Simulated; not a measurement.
# RbBr: symmetry broken, then relaxed, part 4 of 4

Aim: for RbBr, break the symmetry and see whether a relaxation comes back.

DFT PBE, scalar-relativistic, plane waves, PAW. The steps go on from the part before.

## 10. Relaxing from there

Contents of input.yaml:

```yaml
crystal:
  lattice:
    - [4.1929010518, 0.0, 0.0]
    - [0.0, 4.1929010518, 0.0]
    - [0.0, 0.0, 4.1929010518]
  atoms:
    - { symbol: Rb, position: [0.0440616418, -0.0203899238, 0.1346111069] }
    - { symbol: Br, position: [0.4559383582, 0.5203899238, 0.3653888931] }
basis:
  ecutwfc: 420
kpoints:
  mp_grid: { grid: [6, 6, 6] }
hamiltonian:
  xc: pbe
scf:
  occupations: { method: gaussian, width: 0.05 }
output:
  forces: true
  stress: true
  eigenvalues: true
  write_density: true
  write_potential: true
  elf: true
  volumetric_format: npy
relax:
  adjacent_minimum: "off"
  f_tol: 0.01
  max_steps: 80
  cell: { stress_tol: 0.1 }
```

Command:

```sh
> dft run input.yaml --threads 1 --pin off --max-ram 2560MiB --backend cpu --events-out ev --progress --plain --runs-dir out
```

The program printed:

```text
Warning: RAYON_NUM_THREADS=1 ignored (pool sized by the plan → 1); use --threads N
Engine: dft, aarch64-unknown-linux-gnu
Pseudopotentials: kind: paw
Pseudopotential: Rb, paw, valence charge 9, recommended cutoff 420 eV (normal), Rb.paw
Pseudopotential: Br, paw, valence charge 7, recommended cutoff 420 eV (normal), Br.paw
Functional definition: PBE
  parameter kappa = 0.804
  parameter beta = 0.06672455060314922
  exchange = pbe_x(kappa = kappa, mu = beta*pi^2/3)
  correlation = pbe_c(beta = beta)
Crystal: 2 atoms, lattice volume = 73.713 Å³
Basis set: ecut = 420 eV, 1419 PW (Γ), exchange–correlation on 60×60×60 points (8 copies of the dense FFT grid, shifted against one another)
Bands: 12, of which v1, the nominal top of the filled ones, is band 8 counted from 1 (7 counted from 0)
Symmetry: 1 space group operations
Space group: P1 (ITA 1), of the structure as read, at distance tolerance 4.2e-5 Å
k-points: 112 of 216 (time reversal used)
Non-local potential: Rb, projectors of the file, l = 0: 3, l = 1: 2, l = 2: 2
Non-local potential: Br, projectors of the file, l = 0: 2, l = 1: 2, l = 2: 2
PAW form: soft (Blöchl's): semilocal exchange-correlation on the pseudo side does not see the compensation charge
PAW one-centre angular grid: Rb, 110 points (default); XC on 64 Gauss nodes
PAW one-centre angular grid: Br, 110 points (default); XC on 64 Gauss nodes
Initial density: superposition of atomic densities (neutral atoms: chi_scale 0, normalization atom), corrected by the library's trained network
Initial wavefunctions: pseudopotential atomic-orbital guess
Functional: x = pbe(κ = 0.804, μ = 0.2195149727645171), c = pbe(β = 0.06672455060314922)
SCF iter   1: F=—  HF=-6053.223585 eV  |F-HF|=—  |Δ(HF+E_count)|=         —  Δρ=6.18e-4  dr2=2.73e-4  ethr=1.77e-3  ⟨swp⟩=8.1  Hψ=10170  notcnv=0
preconditioner: auto → none  [insulator: Δε(μ)=3.974 eV  Ē_g=13.242 eV  σ=0.050 eV  W_gap=1.00  n_scr=6 (ndim 8)  ℏωp=16.2 eV  f_vac=0.086  D(μ)=0.00/eV (n_scr^D=0)  ε∞_Penn≈2.5]
SCF iter   2: F=—  HF=-6053.223953 eV  |F-HF|=—  |Δ(HF+E_count)|=   3.68e-4  Δρ=2.23e-4  dr2=2.31e-5  ethr=1.71e-6  ⟨swp⟩=3.0  Hψ=3665  notcnv=0
SCF iter   3: F=—  HF=-6053.223993 eV  |F-HF|=—  |Δ(HF+E_count)|=   3.97e-5  Δρ=7.49e-5  dr2=2.57e-6  ethr=1.44e-7  ⟨swp⟩=2.2  Hψ=2062  notcnv=0
SCF iter   4: F=—  HF=-6053.224003 eV  |F-HF|=—  |Δ(HF+E_count)|=   9.91e-6  Δρ=1.54e-5  dr2=1.35e-7  ethr=1.60e-8  ⟨swp⟩=2.0  Hψ=2129  notcnv=0
iter 5 did not close the SCF: its close was put off for the readings that it lacked (scf_convergence_deferred on its scf_iter line)
SCF iter   5: F=-6053.224003 eV  HF=-6053.224003 eV  |F-HF|=1.62e-8  |Δ(HF+E_count)|=   3.79e-7  Δρ=3.36e-6  dr2=8.73e-9  ethr=8.47e-10  ⟨swp⟩=2.0  Hψ=2128  notcnv=0
SCF iter   6: F=-6053.224003 eV  HF=-6053.224003 eV  |F-HF|=3.09e-11  |Δ(HF+E_count)|=   2.05e-8  Δρ=8.65e-7  dr2=5.92e-10  ethr=5.46e-11  ⟨swp⟩=7.9  Hψ=10104  notcnv=0
SCF 1 converged in 6 iterations: F = -6053.224003 eV  dr2 = 5.92e-10
relax step   1: F+E_penalty+E_count = -6053.22400293 eV  Δ(F+E_penalty+E_count) = +0.000e0 eV  max|allowed force component| = 1.467e0 eV/Å  Δτ_max = 0.0000 Å  P = +6.595 GPa  Ω = 73.713 Å³  (6 SCF iters, dr2 threshold 1.00e-7 eV, accepted)
Crystal: 2 atoms, lattice volume = 78.725 Å³
Basis set: ecut = 420 eV, 1535 PW (Γ), exchange–correlation on 60×60×60 points (8 copies of the dense FFT grid, shifted against one another)
Initial density: handed on by an earlier stage of this run
Initial wavefunctions: those handed on with the density
iter 1 solved again at ethr=3.16e-4 eV; its pass at ethr=3.10e-3 eV (dr2=5.06e-2 eV) is discarded
SCF iter   1: F=—  HF=-6053.804047 eV  |F-HF|=—  |Δ(HF+E_count)|=         —  Δρ=6.34e-3  dr2=5.10e-2  ethr=3.16e-4  ⟨swp⟩=1.0  Hψ=11766  notcnv=0
preconditioner: auto → none  [insulator: Δε(μ)=3.776 eV  Ē_g=13.092 eV  σ=0.050 eV  W_gap=1.00  n_scr=16 (ndim 8)  ℏωp=15.7 eV  f_vac=0.070  D(μ)=0.00/eV (n_scr^D=0)  ε∞_Penn≈2.4]
SCF iter   2: F=—  HF=-6053.786716 eV  |F-HF|=—  |Δ(HF+E_count)|=   1.73e-2  Δρ=2.27e-3  dr2=2.53e-3  ethr=3.16e-4  ⟨swp⟩=2.1  Hψ=2489  notcnv=0
SCF iter   3: F=—  HF=-6053.786595 eV  |F-HF|=—  |Δ(HF+E_count)|=   1.21e-4  Δρ=8.32e-4  dr2=3.06e-4  ethr=1.58e-5  ⟨swp⟩=2.0  Hψ=2126  notcnv=0
SCF iter   4: F=—  HF=-6053.786679 eV  |F-HF|=—  |Δ(HF+E_count)|=   8.42e-5  Δρ=1.19e-4  dr2=1.18e-5  ethr=1.91e-6  ⟨swp⟩=3.0  Hψ=2333  notcnv=0
SCF iter   5: F=—  HF=-6053.786678 eV  |F-HF|=—  |Δ(HF+E_count)|=   9.58e-7  Δρ=3.39e-5  dr2=6.46e-7  ethr=7.39e-8  ⟨swp⟩=2.0  Hψ=2011  notcnv=0
SCF iter   6: F=-6053.786679 eV  HF=-6053.786679 eV  |F-HF|=6.20e-9  |Δ(HF+E_count)|=   7.14e-7  Δρ=7.19e-6  dr2=4.66e-8  ethr=1.25e-9  ⟨swp⟩=12.1  Hψ=11963  notcnv=0
SCF 2 converged in 6 iterations: F = -6053.786679 eV  dr2 = 4.66e-8
relax step   2: F+E_penalty+E_count = -6053.78667880 eV  Δ(F+E_penalty+E_count) = -5.627e-1 eV  max|allowed force component| = 4.020e-1 eV/Å  Δτ_max = 0.1949 Å  P = +1.373 GPa  Ω = 78.725 Å³  energy of the carried Pulay correction = -1.554e-4 eV  (6 SCF iters, dr2 threshold 2.00e-7 eV, accepted)
Crystal: 2 atoms, lattice volume = 76.383 Å³
Basis set: ecut = 420 eV, 1469 PW (Γ), exchange–correlation on 60×60×60 points (8 copies of the dense FFT grid, shifted against one another)
iter 1 solved again at ethr=3.75e-4 eV; its pass at ethr=3.10e-3 eV (dr2=6.00e-2 eV) is discarded
SCF iter   1: F=—  HF=-6053.921291 eV  |F-HF|=—  |Δ(HF+E_count)|=         —  Δρ=7.02e-3  dr2=5.96e-2  ethr=3.75e-4  ⟨swp⟩=1.0  Hψ=12338  notcnv=0
preconditioner: auto → none  [insulator: Δε(μ)=3.798 eV  Ē_g=13.173 eV  σ=0.050 eV  W_gap=1.00  n_scr=12 (ndim 8)  ℏωp=15.9 eV  f_vac=0.016  D(μ)=0.00/eV (n_scr^D=0)  ε∞_Penn≈2.5]
SCF iter   2: F=—  HF=-6053.901393 eV  |F-HF|=—  |Δ(HF+E_count)|=   1.99e-2  Δρ=2.41e-3  dr2=2.75e-3  ethr=3.72e-4  ⟨swp⟩=2.2  Hψ=2492  notcnv=0  defer=1
SCF iter   3: F=—  HF=-6053.901563 eV  |F-HF|=—  |Δ(HF+E_count)|=   1.70e-4  Δρ=9.24e-4  dr2=3.64e-4  ethr=1.72e-5  ⟨swp⟩=2.0  Hψ=2128  notcnv=0
SCF iter   4: F=—  HF=-6053.901711 eV  |F-HF|=—  |Δ(HF+E_count)|=   1.48e-4  Δρ=1.62e-4  dr2=2.29e-5  ethr=2.28e-6  ⟨swp⟩=2.8  Hψ=2311  notcnv=0
SCF iter   5: F=—  HF=-6053.901724 eV  |F-HF|=—  |Δ(HF+E_count)|=   1.27e-5  Δρ=3.88e-5  dr2=7.50e-7  ethr=1.43e-7  ⟨swp⟩=2.0  Hψ=2072  notcnv=0
SCF iter   6: F=-6053.901725 eV  HF=-6053.901725 eV  |F-HF|=2.64e-8  |Δ(HF+E_count)|=   9.12e-7  Δρ=8.57e-6  dr2=8.86e-8  ethr=1.25e-9  ⟨swp⟩=12.5  Hψ=11836  notcnv=0
SCF 3 converged in 6 iterations: F = -6053.901725 eV  dr2 = 8.86e-8
relax step   3: F+E_penalty+E_count = -6053.90172461 eV  Δ(F+E_penalty+E_count) = -1.150e-1 eV  max|allowed force component| = 2.273e-1 eV/Å  Δτ_max = 0.2000 Å  P = +0.384 GPa  Ω = 76.383 Å³  energy of the carried Pulay correction = -8.407e-5 eV  (6 SCF iters, dr2 threshold 2.00e-7 eV, accepted)
Crystal: 2 atoms, lattice volume = 73.266 Å³
Basis set: ecut = 420 eV, 1383 PW (Γ), exchange–correlation on 60×60×60 points (8 copies of the dense FFT grid, shifted against one another)
iter 1 solved again at ethr=2.65e-4 eV; its pass at ethr=3.10e-3 eV (dr2=4.24e-2 eV) is discarded
SCF iter   1: F=—  HF=-6053.976317 eV  |F-HF|=—  |Δ(HF+E_count)|=         —  Δρ=6.55e-3  dr2=5.31e-2  ethr=2.65e-4  ⟨swp⟩=1.1  Hψ=11883  notcnv=0
eigensolver tolerance schedule calibrated: the retry pair's looser diagonalisation under-reported the residual by θ = 0.20 (0.19/decade); ethr = c·dr2/N_el runs at the constant in force after the calibration composes with the one it found (an armed cap, an earlier calibration), c = 2.8e-2
preconditioner: auto → none  [insulator: Δε(μ)=3.869 eV  Ē_g=13.308 eV  σ=0.050 eV  W_gap=1.00  n_scr=8 (ndim 8)  ℏωp=16.2 eV  f_vac=0.000  D(μ)=0.00/eV (n_scr^D=0)  ε∞_Penn≈2.5]
SCF iter   2: F=—  HF=-6053.958291 eV  |F-HF|=—  |Δ(HF+E_count)|=   1.80e-2  Δρ=2.33e-3  dr2=2.55e-3  ethr=9.37e-5  ⟨swp⟩=3.1  Hψ=2779  notcnv=0
SCF iter   3: F=—  HF=-6053.958172 eV  |F-HF|=—  |Δ(HF+E_count)|=   1.19e-4  Δρ=8.45e-4  dr2=3.17e-4  ethr=4.50e-6  ⟨swp⟩=2.0  Hψ=2128  notcnv=0
SCF iter   4: F=—  HF=-6053.958239 eV  |F-HF|=—  |Δ(HF+E_count)|=   6.74e-5  Δρ=1.33e-4  dr2=1.24e-5  ethr=5.59e-7  ⟨swp⟩=2.0  Hψ=2240  notcnv=0
SCF iter   5: F=—  HF=-6053.958232 eV  |F-HF|=—  |Δ(HF+E_count)|=   6.81e-6  Δρ=3.73e-5  dr2=5.49e-7  ethr=2.18e-8  ⟨swp⟩=2.0  Hψ=2128  notcnv=0
SCF iter   6: F=-6053.958233 eV  HF=-6053.958233 eV  |F-HF|=3.08e-8  |Δ(HF+E_count)|=   6.35e-7  Δρ=8.28e-6  dr2=8.14e-8  ethr=3.53e-10  ⟨swp⟩=12.2  Hψ=11673  notcnv=0
SCF 4 converged in 6 iterations: F = -6053.958233 eV  dr2 = 8.14e-8
relax step   4: F+E_penalty+E_count = -6053.95823284 eV  Δ(F+E_penalty+E_count) = -5.651e-2 eV  max|allowed force component| = 3.196e-2 eV/Å  Δτ_max = 0.2000 Å  P = +0.149 GPa  Ω = 73.266 Å³  energy of the carried Pulay correction = +1.436e-5 eV  (6 SCF iters, dr2 threshold 2.00e-7 eV, accepted)
Crystal: 2 atoms, lattice volume = 73.853 Å³
iter 1 solved again at ethr=9.16e-6 eV; its pass at ethr=3.10e-3 eV (dr2=1.46e-3 eV) is discarded
SCF iter   1: F=—  HF=-6053.960771 eV  |F-HF|=—  |Δ(HF+E_count)|=         —  Δρ=1.07e-3  dr2=1.46e-3  ethr=9.16e-6  ⟨swp⟩=3.4  Hψ=11725  notcnv=0
preconditioner: auto → none  [insulator: Δε(μ)=3.925 eV  Ē_g=13.315 eV  σ=0.050 eV  W_gap=1.00  n_scr=8 (ndim 8)  ℏωp=16.2 eV  f_vac=0.001  D(μ)=0.00/eV (n_scr^D=0)  ε∞_Penn≈2.5]
SCF iter   2: F=—  HF=-6053.960294 eV  |F-HF|=—  |Δ(HF+E_count)|=   4.78e-4  Δρ=4.10e-4  dr2=8.16e-5  ethr=9.12e-6  ⟨swp⟩=2.0  Hψ=1696  notcnv=0
SCF iter   3: F=—  HF=-6053.960280 eV  |F-HF|=—  |Δ(HF+E_count)|=   1.42e-5  Δρ=1.41e-4  dr2=9.07e-6  ethr=5.10e-7  ⟨swp⟩=2.0  Hψ=2029  notcnv=0
SCF iter   4: F=—  HF=-6053.960282 eV  |F-HF|=—  |Δ(HF+E_count)|=   2.41e-6  Δρ=1.92e-5  dr2=1.90e-7  ethr=5.67e-8  ⟨swp⟩=2.0  Hψ=2245  notcnv=0
SCF iter   5: F=-6053.960282 eV  HF=-6053.960282 eV  |F-HF|=1.33e-8  |Δ(HF+E_count)|=   8.62e-8  Δρ=5.22e-6  dr2=1.15e-8  ethr=8.58e-10  ⟨swp⟩=11.4  Hψ=11068  notcnv=0
SCF 5 converged in 5 iterations: F = -6053.960282 eV  dr2 = 1.15e-8
relax step   5: F+E_penalty+E_count = -6053.96028211 eV  Δ(F+E_penalty+E_count) = -2.049e-3 eV  max|allowed force component| = 2.422e-3 eV/Å  Δτ_max = 0.0339 Å  P = +0.012 GPa  Ω = 73.853 Å³  energy of the carried Pulay correction = -4.486e-6 eV  (5 SCF iters, dr2 threshold 1.37e-7 eV, accepted)
Initial wavefunctions: pseudopotential atomic-orbital guess (no wavefunctions were taken with the density)
iter 1 solved again at ethr=4.24e-6 eV; its pass at ethr=3.10e-3 eV (dr2=6.79e-4 eV) is discarded
SCF iter   1: F=—  HF=-6053.960301 eV  |F-HF|=—  |Δ(HF+E_count)|=         —  Δρ=7.04e-6  dr2=1.59e-8  ethr=4.24e-6  ⟨swp⟩=3.3  Hψ=13130  notcnv=0
eigensolver tolerance schedule: the retry pair's looser diagonalisation over-reported the residual by 42696.55 of it (diagonalisation noise at an unbounded share of the residual, at the tolerance the schedule requests for it); recorded, not acted on — ethr = c·dr2/N_el stays at c = 1.0e-1
preconditioner: auto → none  [insulator: Δε(μ)=3.917 eV  Ē_g=13.313 eV  σ=0.050 eV  W_gap=1.00  n_scr=8 (ndim 8)  ℏωp=16.2 eV  f_vac=0.000  D(μ)=0.00/eV (n_scr^D=0)  ε∞_Penn≈2.5]
SCF iter   2: F=—  HF=-6053.960287 eV  |F-HF|=—  |Δ(HF+E_count)|=   1.37e-5  Δρ=3.46e-6  dr2=4.27e-9  ethr=9.93e-11  ⟨swp⟩=4.4  Hψ=3859  notcnv=0
SCF iter   3: F=—  HF=-6053.960287 eV  |F-HF|=—  |Δ(HF+E_count)|=   4.49e-9  Δρ=1.57e-6  dr2=9.53e-10  ethr=2.67e-11  ⟨swp⟩=2.3  Hψ=1870  notcnv=0
SCF iter   4: F=-6053.960287 eV  HF=-6053.960287 eV  |F-HF|=7.28e-12  |Δ(HF+E_count)|=   1.53e-9  Δρ=1.64e-7  dr2=1.69e-11  ethr=1.00e-12  ⟨swp⟩=6.5  Hψ=8870  notcnv=0
SCF 6 converged in 4 iterations: F = -6053.960287 eV  dr2 = 1.69e-11
relax step   6: F+E_penalty+E_count = -6053.96028712 eV  Δ(F+E_penalty+E_count) = -5.006e-6 eV  max|allowed force component| = 2.445e-3 eV/Å  Δτ_max = 0.0000 Å  P = +0.012 GPa  Ω = 73.853 Å³  stress off target by 3.54e-2 GPa  SCF on the basis re-selected at this cell (its energy is not comparable with the rows above)  (4 SCF iters)
basis re-selected at this cell: Δ(F+E_penalty+E_count) = -5.006e-6 eV, ΔP = -0.001 GPa vs the last step (what re-selecting the basis moved, of the pressure what is left beyond the Pulay correction that the steps carried, after the strain that the cell walked since its last selection, with what the two solves' SCF thresholds leave and, on support functions, any second-order correction that the steps lacked; it is no measure of the basis error at this ecutwfc). This SCF's stress stands 3.54e-2 GPa from its target on what of the cell is left free (relax.cell.stress_tol is 1.00e-1 GPa) and its largest allowed force component is 2.44e-3 eV/Å (relax.f_tol is 1.00e-2 eV/Å): within both
SCF converged after 4 iterations
Free energy (F): -6053.960287 eV
Harris-Foulkes:  -6053.960287 eV  (|F-HF|=7.28e-12)
Internal energy: -6053.960287 eV  (E = F + TS)
E sigma→0 (E₀):  -6053.960287 eV
Fermi energy:    4.304909 eV
--- Per-component energies (eV) ---
  E_band       = -97.460337
  E_kinetic    = 326.539339
  E_local      = -736.468981  (includes V_loc(G=0)·N_el)
  E_nonlocal   = 243.188960
  E_hartree    = 179.718497
  E_xc         = -396.018879
  E_vxc        = -241.663408  (∫ρ·V_xc dr)
  E_paw        = -4864.557134  (= ΣΔE_a)
  E_vpaw       = -48.493176  (= ΣTr[D̂ρ^β])
  E_aug_tail   = -0.000001  (compensation charges beyond the density's cutoff)
  E_ewald      = -806.362089
  E_smearing   = -0.000000  (= −TS)
  E_closure    = -0.000000  (closes the sum)
  Σ components = -6053.960287   (vs F -6053.960287, Δ=0.00e0)
--- Forces (eV/Å), atoms counted from 1 ---
  atom   1  Rb    -0.00244512     0.00113825    -0.00218630
  atom   2  Br     0.00244422    -0.00113786     0.00218559
  max |Σ_I F_I| component: 9.05e-7 eV/Å
--- Stress (GPa, compression-positive) ---
        0.022523      -0.004535      -0.011296
       -0.004535       0.032842       0.002724
       -0.011296       0.002724      -0.020091
  P = ⅓ Tr σ = 0.0118 GPa (0.118 kbar)
--- Band table (eV; the first three rows and the last of 112) ---
  k-point 0: bands = ["-22.8402", "-10.1934", "-6.8287", "-6.8278", "-6.8275", "2.1881", "2.1955", "2.1973", "6.2631", "7.9736", "7.9795", "12.1234"]
  k-point 1: bands = ["-22.8362", "-10.1905", "-6.8616", "-6.8182", "-6.8180", "1.7342", "2.1825", "2.1847", "6.8863", "8.1782", "8.5140", "11.9995"]
  k-point 2: bands = ["-22.8282", "-10.1864", "-6.9212", "-6.7989", "-6.7987", "1.0405", "2.1551", "2.1582", "8.1734", "8.7278", "9.5623", "11.8980"]
  k-point 111: bands = ["-22.7944", "-9.9374", "-7.0241", "-7.0233", "-7.0199", "1.1253", "1.1258", "1.1280", "10.3932", "10.4067", "10.4204", "11.4465"]
--- Relaxed structure (5 steps of the walk, 5 accepted, 1 SCFs on fresh bases) ---
  F+E_penalty+E_count = -6053.96028712 eV   max|allowed force component| = 2.445e-3 eV/Å   (the final SCF, on the basis selected at the relaxed cell)
  cell:  # Å, volume = 73.8530 Å³
    - [4.193956317505646, 0.0021423055327915407, 0.005527577967484867]
    - [0.0021423055327915407, 4.192430385427091, -0.001290516802231923]
    - [0.005527577967484867, -0.001290516802231923, 4.200291362243607]
  atoms:
    - { symbol: Rb, position: [0.0005031795562724297, -0.00022958715659241388, 0.0004536510956080902] }
    - { symbol: Br, position: [0.4994968204437276, 0.5002295871565925, 0.49954634890439187] }
```

Wall time 61 s (1 thread of Arm Neoverse V2, shared host); peak memory 0.42 GiB.

Relaxation path:

```csv
step,E - E(step 1) (eV/cell),largest force component (eV/Å),pressure (GPa),volume (Å³)
1,0.0000,1.4670,6.59,73.71
2,-0.5627,0.4020,1.37,78.72
3,-0.6777,0.2273,0.38,76.38
4,-0.7342,0.0320,0.15,73.27
5,-0.7363,0.0024,0.01,73.85
6,-0.7363,0.0024,0.01,73.85
```

Step 1 is the start. Step 6 repeats the geometry before it on a plane-wave basis chosen anew for that cell, so its energy need not be comparable with the rows above.

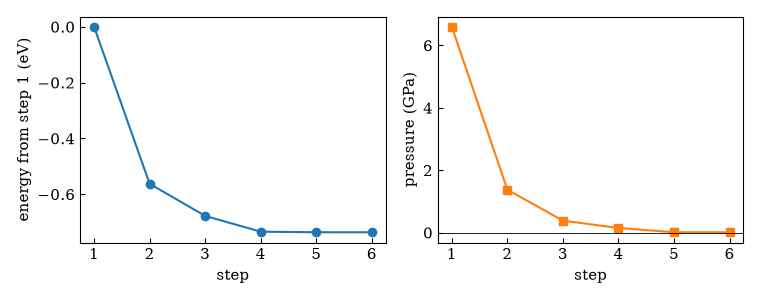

Energy and pressure along the relaxation.

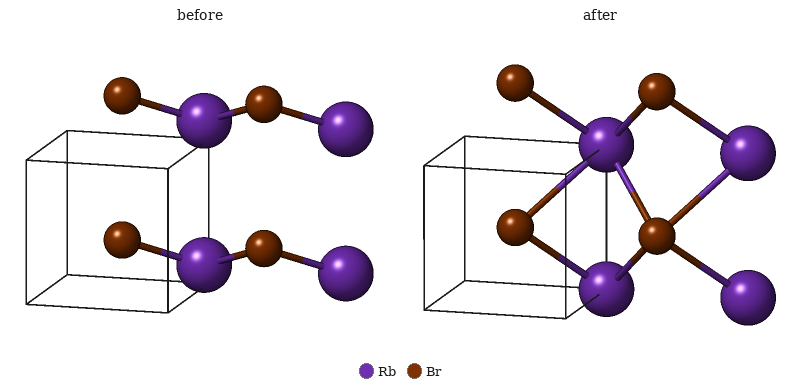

Before and after, at one scale.

|  | before | after | change |
| --- | --- | --- | --- |
| a (Å) | 4.193 | 4.194 | 0.0 % |
| b (Å) | 4.193 | 4.192 | 0.0 % |
| c (Å) | 4.193 | 4.200 | +0.2 % |
| α (°) | 90.00 | 90.04 | 0.0 % |
| β (°) | 90.00 | 89.85 | -0.2 % |
| γ (°) | 90.00 | 89.94 | -0.1 % |
| volume (Å³/atom) | 36.86 | 36.93 | +0.2 % |
| shortest distance (Å) | 2.762 | 3.627 | +31.3 % |
| space group (0.01 Å) | P1 | C2 | changed |

The maps below are laid out on this run's own conventional cell (a, b, c = 5.928, 5.943, 4.192 Å).

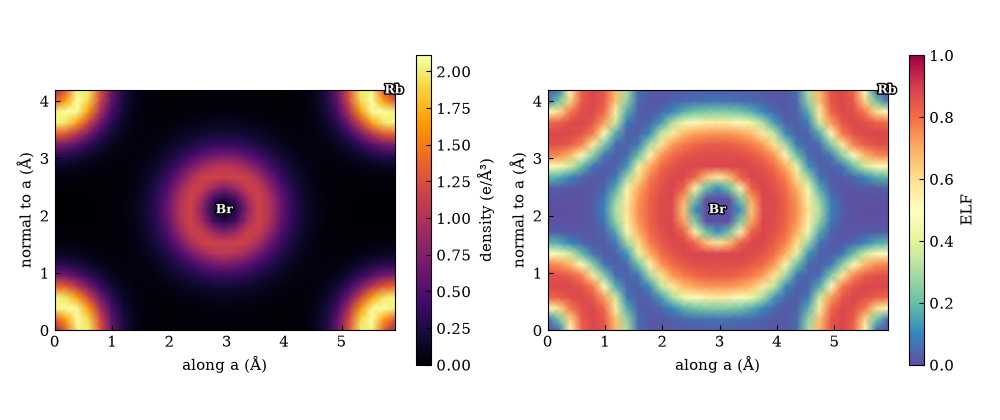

Density (left) and ELF (right) in a lattice plane of the grid's cell (edges 5.93 and 4.19 Å, at 0.000 of the third edge), which holds Rb and Br. Only atoms in the plane are labelled. Both are smooth fields of the valence electrons: close to the nuclei they are not physical.

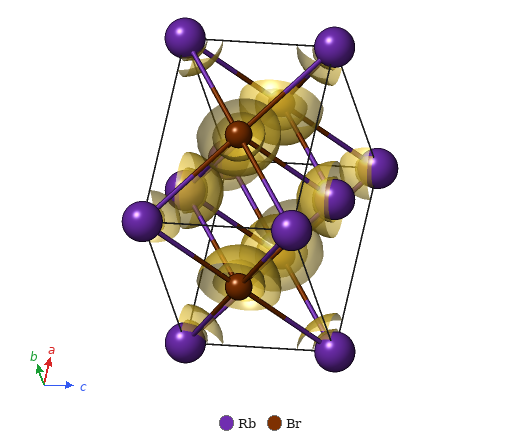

Surface of ELF = 0.83, drawn in one cell.

Maxima of ELF outside the ion cores: 0.89 in the shell around Br, 0.9 Å from Br.

## 11. What came out

This closing draws on all 4 parts. Changes of volume or cell count from the first structure of part 1.

```
                                                                         quantity                                      value
                  cost of the disturbance (symmetry broken, then relaxed, step 3)                               3.4 meV/atom
end of the relaxation, from the reference (symmetry broken, then relaxed, step 3)                              +0.0 meV/atom
                        final space group (symmetry broken, then relaxed, step 3)  Pm-3m (tolerance 0.05 Å; reference Pm-3m)
                            volume change (symmetry broken, then relaxed, step 3)                                    +0.32 %
                  cost of the disturbance (symmetry broken, then relaxed, step 7)                             368.1 meV/atom
end of the relaxation, from the reference (symmetry broken, then relaxed, step 7)                              +0.0 meV/atom
                        final space group (symmetry broken, then relaxed, step 7)  Pm-3m (tolerance 0.05 Å; reference Pm-3m)
                            volume change (symmetry broken, then relaxed, step 7)                                    +0.19 %
      step 9, run with scf.algorithm direct_min, accuracy medium (against step 8)                               0.0 meV/atom
```

Symmetry broken, then relaxed, step 3: the relaxation returns to the undisturbed structure, within 1.5 meV/atom: a sign of a true local minimum against this disturbance. Symmetry broken, then relaxed, step 7: the relaxation returns to the undisturbed structure, within 1.5 meV/atom: a sign of a true local minimum against this disturbance.
